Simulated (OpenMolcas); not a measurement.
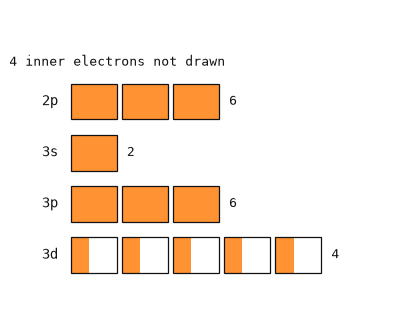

*The outer shells of the leading configuration of the lowest level: a box for each of the 2l + 1 orbitals, shaded by the share of the shell that is filled, with the electron count at the right.*

## Multiconfigurational calculation for Mn³⁺ (part 1 of 2)

- system: Mn³⁺, among 4 point charges of −2.5 e at 1.76 Å, tetrahedron (Td), whose field is part of the energies.
- method: state-averaged CASSCF, active space 4 electrons in the shell 3d, basis ANO-RCC-VDZP, DKH2 scalar Hamiltonian, spin-orbit coupling by RASSI with atomic mean-field integrals (OpenMolcas)

**The input**
```
&GATEWAY
Coord
1

Mn 0.0 0.0 0.0
Basis=ANO-RCC-VDZP
Group=NoSym
NoMove
AngMom=0.0 0.0 0.0
AMFI
XField
4 Angstrom 0
1.016136 1.016136 1.016136 -2.500000
1.016136 -1.016136 -1.016136 -2.500000
-1.016136 1.016136 -1.016136 -2.500000
-1.016136 -1.016136 1.016136 -2.500000
&SEWARD
&RASSCF
FileOrb=start.orb
Symmetry=1
Spin=5
nActEl=4 0 0
Inactive=9
Ras2=5
CIRoot=5 5 1
SDav=5
CIMx=300
Iter=120 100
PrWF=0.3
OrbListing=Nothing
MaxOrb=0
>>> COPY $Project.JobIph JOB001
&RASSCF
FileOrb=start.orb
Symmetry=1
Spin=3
nActEl=4 0 0
Inactive=9
Ras2=5
CIRoot=45 45 1
SDav=45
CIMx=300
Iter=120 100
PrWF=0.3
OrbListing=Nothing
MaxOrb=0
>>> COPY $Project.JobIph JOB002
&RASSCF
FileOrb=start.orb
Symmetry=1
Spin=1
nActEl=4 0 0
Inactive=9
Ras2=5
CIRoot=50 50 1
SDav=50
CIMx=300
Iter=120 100
PrWF=0.3
OrbListing=Nothing
MaxOrb=0
>>> COPY $Project.JobIph JOB003
&RASSI
NrOfJobIphs=3 5 45 50
1 2 3 4 5
1 2 3 4 5 6 7 8 9 10 11 12 13 14 15 16 17 18 19 20 21 22 23 24 25 26 27
28 29 30 31 32 33 34 35 36 37 38 39 40 41 42 43 44 45
1 2 3 4 5 6 7 8 9 10 11 12 13 14 15 16 17 18 19 20 21 22 23 24 25 26 27
28 29 30 31 32 33 34 35 36 37 38 39 40 41 42 43 44 45 46 47 48 49 50
IphNames
JOB001
JOB002
JOB003
EJob
SpinOrbit
DIPRint=1.0
SOCoupling=1000.0
Subsets=2
Property=9
'ANGMOM' 1 'ANGMOM' 2 'ANGMOM' 3 'MLTPL  1' 1 'MLTPL  1' 2 'MLTPL  1' 3
'AMFI' 1 'AMFI' 2 'AMFI' 3
SOProperty=3
'ANGMOM' 1 'ANGMOM' 2 'ANGMOM' 3
```

The file start.orb holds starting orbitals from an earlier step. A driver script formed the levels outside the program, from RASSI's spin-orbit matrix and the active-space energies, averaged over the components of each term or state.

Command:
```bash
OMP_NUM_THREADS=1 MOLCAS_MEM=1689 MOLCAS_PROJECT=a pymolcas a.inp > a.log  # once for each step of the input, in one work folder
```

**Log (extracts)**
```
--- SEWARD ---
Basis set label: MN.ANO-RCC...5S4P2D1F.

      Electronic valence basis set:
      ------------------
      Associated Effective Charge  25.000000 au
      Associated Actual Charge     25.000000 au
      Nuclear Model: Point charge

      Shell  nPrim  nBasis  Cartesian Spherical Contaminant
         s      21       5        X
         p      15       4        X
         d      10       2                 X
         f       6       1                 X
                  Relativistic Douglas-Kroll-Hess integrals:
                    - DKH order of Hamiltonian: 2
                    - DKH order of Properties : 0
                  Atomic mean-field integrals
--- RASSCF ---
Wave function specifications:
      -----------------------------

      Number of closed shell electrons          18
      Number of electrons in active shells       4
      Max number of holes in RAS1 space          0
      Max nr of electrons in RAS3 space          0
      Number of inactive orbitals                9
      Number of active orbitals                  5
      Number of secondary orbitals              20
      Spin quantum number                      2.0
      State symmetry                             1
Orbital specifications:
      -----------------------

      Symmetry species                           1
                                                 a
      Frozen orbitals                            0
      Inactive orbitals                          9
      Active orbitals                            5
      RAS1 orbitals                              0
      RAS2 orbitals                              5
      RAS3 orbitals                              0
      Secondary orbitals                        20
      Deleted orbitals                           0
      Number of basis functions                 34
      Number of CSFs                             5
      Number of root(s) required                 5
      Iter CI   SX   CI       RASSCF       Energy    max ROT     max BLB   max BLB  Level Ln srch  Step   QN
          iter iter root      energy       change     param      element    value   shift minimum  type update
 Nr of preliminary CI iterations:   1
      Total energies have been shifted. Add                -1000.00 au
        1   1    7    0  -164.25836413    0.00E+00  -1.55E-01*   8  21 1 -3.34E-01*  0.22   0.00    SX    NO
        2   1    7    0  -164.42307929   -1.65E-01*  3.64E-02    9  22 1  1.90E-01*  0.46   0.00    SX    NO
        3   1    7    0  -164.43845307   -1.54E-02* -1.57E-02    8  21 1 -4.16E-02*  0.37   0.00    SX    NO
        4   1    7    0  -164.43987821   -1.43E-03* -4.81E-03    9  22 1  1.89E-02*  0.40   0.00    SX    NO
        5   1    6    0  -164.44006528   -1.87E-04*  1.47E-03    7  20 1 -6.20E-03*  0.39   0.75    QN   YES
        6   1    6    0  -164.44009198   -2.67E-05*  1.91E-04    9  10 1  3.54E-04*  0.39   1.04    QN   YES
        7   1    5    0  -164.44009238   -3.95E-07*  8.40E-05    9  10 1  1.30E-04*  0.39   1.39    QN   YES
        8   1    4    0  -164.44009242   -4.23E-08* -4.06E-06    7  11 1  1.18E-05   0.39   1.02    QN   YES
        9   1    3    0  -164.44009242   -3.16E-10  -1.70E-06    8  13 1  3.12E-06   0.39   1.37    QN   YES
      Convergence after  9 iterations
       10   1    3    0  -164.44009242   -3.18E-11  -1.70E-06   11  24 1  2.24E-07   0.39   1.37    QN   YES
      Natural orbitals and occupation numbers for root  1
      sym 1:  -0.000000   1.000000   1.000000   1.000000   1.000000
      Natural orbitals and occupation numbers for root  2
      sym 1:   1.000000   0.000000   1.000000   1.000000   1.000000
      Natural orbitals and occupation numbers for root  3
      sym 1:   1.000000   0.000000   1.000000   1.000000   1.000000
::    RASSCF root number  1 Total energy:  -1164.44531191
::    RASSCF root number  2 Total energy:  -1164.44531191
::    RASSCF root number  3 Total energy:  -1164.44531191
::    RASSCF root number  4 Total energy:  -1164.43226319
::    RASSCF root number  5 Total energy:  -1164.43226319
--- RASSCF ---
Wave function specifications:
      -----------------------------

      Number of closed shell electrons          18
      Number of electrons in active shells       4
      Max number of holes in RAS1 space          0
      Max nr of electrons in RAS3 space          0
      Number of inactive orbitals                9
      Number of active orbitals                  5
      Number of secondary orbitals              20
      Spin quantum number                      1.0
      State symmetry                             1
Orbital specifications:
      -----------------------

      Symmetry species                           1
                                                 a
      Frozen orbitals                            0
      Inactive orbitals                          9
      Active orbitals                            5
      RAS1 orbitals                              0
      RAS2 orbitals                              5
      RAS3 orbitals                              0
      Secondary orbitals                        20
      Deleted orbitals                           0
      Number of basis functions                 34
      Number of CSFs                            45
      Number of root(s) required                45
      Iter CI   SX   CI       RASSCF       Energy    max ROT     max BLB   max BLB  Level Ln srch  Step   QN
          iter iter root      energy       change     param      element    value   shift minimum  type update
 Nr of preliminary CI iterations:   1
      Total energies have been shifted. Add                -1000.00 au
        1   1    7    0  -164.27852658    0.00E+00   1.55E-02   14  27 1 -1.82E-02*  0.39   0.00    SX    NO
        2   1    7    0  -164.27991446   -1.39E-03* -2.00E-03    9  20 1 -1.95E-02*  0.37   0.00    SX    NO
        3   1    6    0  -164.28004787   -1.33E-04*  1.71E-03    9  20 1  2.39E-03*  0.37   0.00    SX    NO
        4   1    6    0  -164.28006324   -1.54E-05* -4.30E-04    9  20 1 -2.20E-03*  0.37   0.00    SX    NO
        5   1    6    0  -164.28006517   -1.93E-06*  1.59E-04    9  20 1  4.93E-04*  0.37   0.77    QN   YES
        6   1    5    0  -164.28006546   -2.93E-07*  4.43E-05   13  26 1 -2.57E-05   0.37   1.09    QN   YES
        7   1    4    0  -164.28006547   -7.78E-09   1.03E-05    9  20 1 -1.22E-05   0.37   1.19    QN   YES
      Convergence after  7 iterations
        8   1    4    0  -164.28006547   -3.19E-10   1.03E-05   14  27 1  1.01E-06   0.37   1.19    QN   YES
      Natural orbitals and occupation numbers for root  1
      sym 1:   0.361470   0.715429   1.566899   0.213732   1.142469
      Natural orbitals and occupation numbers for root  2
      sym 1:   0.715909   0.361025   1.567457   0.213723   1.141886
      Natural orbitals and occupation numbers for root  3
      sym 1:   0.220870   0.221408   0.954156   0.855527   1.748039
::    RASSCF root number  1 Total energy:  -1164.34675397
::    RASSCF root number  2 Total energy:  -1164.34675397
::    RASSCF root number  3 Total energy:  -1164.34675397
::    RASSCF root number  4 Total energy:  -1164.34129560
::    RASSCF root number  5 Total energy:  -1164.34129560
::    RASSCF root number  6 Total energy:  -1164.34129560
::    RASSCF root number  7 Total energy:  -1164.33553699
::    RASSCF root number  8 Total energy:  -1164.33553699
::    RASSCF root number  9 Total energy:  -1164.33553699
::    RASSCF root number 10 Total energy:  -1164.33100465
::    RASSCF root number 11 Total energy:  -1164.33100465
::    RASSCF root number 12 Total energy:  -1164.32410408
::    RASSCF root number 13 Total energy:  -1164.32410408
::    RASSCF root number 14 Total energy:  -1164.32410408
::    RASSCF root number 15 Total energy:  -1164.32148109
::    RASSCF root number 16 Total energy:  -1164.32148109
::    RASSCF root number 17 Total energy:  -1164.32148109
::    RASSCF root number 18 Total energy:  -1164.31558708
::    RASSCF root number 19 Total energy:  -1164.31558708
::    RASSCF root number 20 Total energy:  -1164.31558708
::    RASSCF root number 21 Total energy:  -1164.31370556
::    RASSCF root number 22 Total energy:  -1164.31201151
::    RASSCF root number 23 Total energy:  -1164.31201151
::    RASSCF root number 24 Total energy:  -1164.31201151
::    RASSCF root number 25 Total energy:  -1164.30712159
::    RASSCF root number 26 Total energy:  -1164.30712159
::    RASSCF root number 27 Total energy:  -1164.29926222
::    RASSCF root number 28 Total energy:  -1164.29902373
::    RASSCF root number 29 Total energy:  -1164.29902373
::    RASSCF root number 30 Total energy:  -1164.29902373
--- RASSCF ---
Wave function specifications:
      -----------------------------

      Number of closed shell electrons          18
      Number of electrons in active shells       4
      Max number of holes in RAS1 space          0
      Max nr of electrons in RAS3 space          0
      Number of inactive orbitals                9
      Number of active orbitals                  5
      Number of secondary orbitals              20
      Spin quantum number                      0.0
      State symmetry                             1
Orbital specifications:
      -----------------------

      Symmetry species                           1
                                                 a
      Frozen orbitals                            0
      Inactive orbitals                          9
      Active orbitals                            5
      RAS1 orbitals                              0
      RAS2 orbitals                              5
      RAS3 orbitals                              0
      Secondary orbitals                        20
      Deleted orbitals                           0
      Number of basis functions                 34
      Number of CSFs                            50
      Number of root(s) required                50
      Iter CI   SX   CI       RASSCF       Energy    max ROT     max BLB   max BLB  Level Ln srch  Step   QN
          iter iter root      energy       change     param      element    value   shift minimum  type update
 Nr of preliminary CI iterations:   1
      Total energies have been shifted. Add                -1000.00 au
        1   1    6    0  -164.20082783    0.00E+00  -7.60E-03   14  27 1 -8.90E-03*  0.37   0.00    SX    NO
        2   1    6    0  -164.20117908   -3.51E-04* -1.14E-03    9  20 1 -9.99E-03*  0.36   0.00    SX    NO
        3   1    6    0  -164.20121491   -3.58E-05* -8.43E-04    9  20 1  1.38E-03*  0.36   0.00    SX    NO
        4   1    6    0  -164.20121931   -4.41E-06*  2.48E-04    9  20 1 -1.19E-03*  0.36   0.00    SX    NO
        5   1    5    0  -164.20121991   -5.95E-07*  7.84E-05    9  20 1  2.91E-04*  0.36   0.76    QN   YES
        6   1    4    0  -164.20122000   -9.71E-08*  2.47E-05    9  17 1  1.37E-05   0.36   1.08    QN   YES
        7   1    4    0  -164.20122001   -2.57E-09   6.59E-06    9  20 1 -7.44E-06   0.36   1.22    QN   YES
      Convergence after  7 iterations
        8   1    4    0  -164.20122001   -1.34E-10   6.59E-06   14  27 1  5.39E-07   0.36   1.22    QN   YES
      Natural orbitals and occupation numbers for root  1
      sym 1:   0.107459   0.107459   1.838811   0.107459   1.838811
      Natural orbitals and occupation numbers for root  2
      sym 1:   0.811194   0.073422   1.173597   0.261074   1.680714
      Natural orbitals and occupation numbers for root  3
      sym 1:   0.073894   0.467384   1.490345   0.604410   1.363967
::    RASSCF root number  1 Total energy:  -1164.30657853
::    RASSCF root number  2 Total energy:  -1164.29778790
::    RASSCF root number  3 Total energy:  -1164.29778790
::    RASSCF root number  4 Total energy:  -1164.29778790
::    RASSCF root number  5 Total energy:  -1164.28935084
::    RASSCF root number  6 Total energy:  -1164.28935084
::    RASSCF root number  7 Total energy:  -1164.28935084
::    RASSCF root number  8 Total energy:  -1164.28259464
::    RASSCF root number  9 Total energy:  -1164.28259464
::    RASSCF root number 10 Total energy:  -1164.27895980
::    RASSCF root number 11 Total energy:  -1164.27799214
::    RASSCF root number 12 Total energy:  -1164.27749105
::    RASSCF root number 13 Total energy:  -1164.27749105
::    RASSCF root number 14 Total energy:  -1164.27749105
::    RASSCF root number 15 Total energy:  -1164.27462554
::    RASSCF root number 16 Total energy:  -1164.27462554
::    RASSCF root number 17 Total energy:  -1164.27462554
::    RASSCF root number 18 Total energy:  -1164.26887730
::    RASSCF root number 19 Total energy:  -1164.26887730
::    RASSCF root number 20 Total energy:  -1164.26234196
::    RASSCF root number 21 Total energy:  -1164.26234196
::    RASSCF root number 22 Total energy:  -1164.26234196
::    RASSCF root number 23 Total energy:  -1164.24302648
::    RASSCF root number 24 Total energy:  -1164.24012967
::    RASSCF root number 25 Total energy:  -1164.24012967
::    RASSCF root number 26 Total energy:  -1164.24012967
::    RASSCF root number 27 Total energy:  -1164.22633889
::    RASSCF root number 28 Total energy:  -1164.22633889
::    RASSCF root number 29 Total energy:  -1164.20539470
::    RASSCF root number 30 Total energy:  -1164.20183408
```

(Continued in part 2.) Outcome of the run: converged.

Run time: the OpenMolcas run behind this needed 24 s on one thread of Arm Neoverse V1. The host was shared, so the time is rough.
